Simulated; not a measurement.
# YTl: phonons at three volumes

YTl, cubic, space group Pm3̄m (No. 221), a = 3.735 Å. Phonons computed with PBEsol in the unnamed code at this volume V and at 0.97 and 1.03 V.

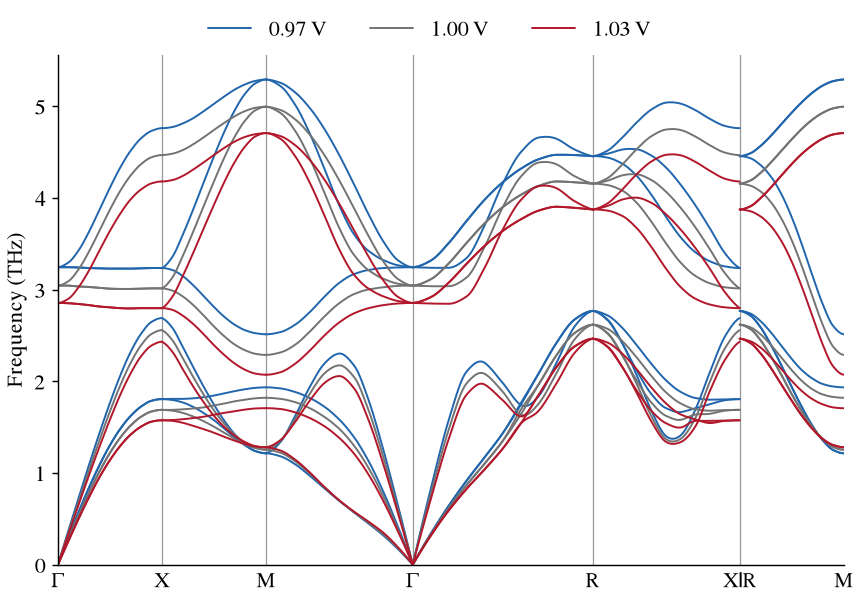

From 97 to 103 % of the volume the highest frequency goes from 5.29 THz to 4.71 THz. Not every branch softens on expansion: branch 1 between M and Γ, about 40 % of the way from M hardens.

Wall times in the study that this comes from, which may hold more runs than are used here (unnamed code, PBEsol, YTl, 2 atoms, cutoff 420 eV), all on 4 threads of Arm Neoverse V2, shared host:

| run | k-mesh | q-mesh | runs | wall time |
| --- | --- | --- | --- | --- |
| SCF | 6×6×6 | – | 1 | 0.46 s |
| cell relaxation | 12×12×12 | – | 2 | 3.7 to 4 s each |
| DFPT phonons | 12×12×12 | – | 1 | 11 s |
| DFPT phonons | 12×12×12 | 4×4×4 | 3 | 4.9 to 5.1 min each |
| SCF | 12×12×12 | – | 2 | 0.98 to 1 s each |
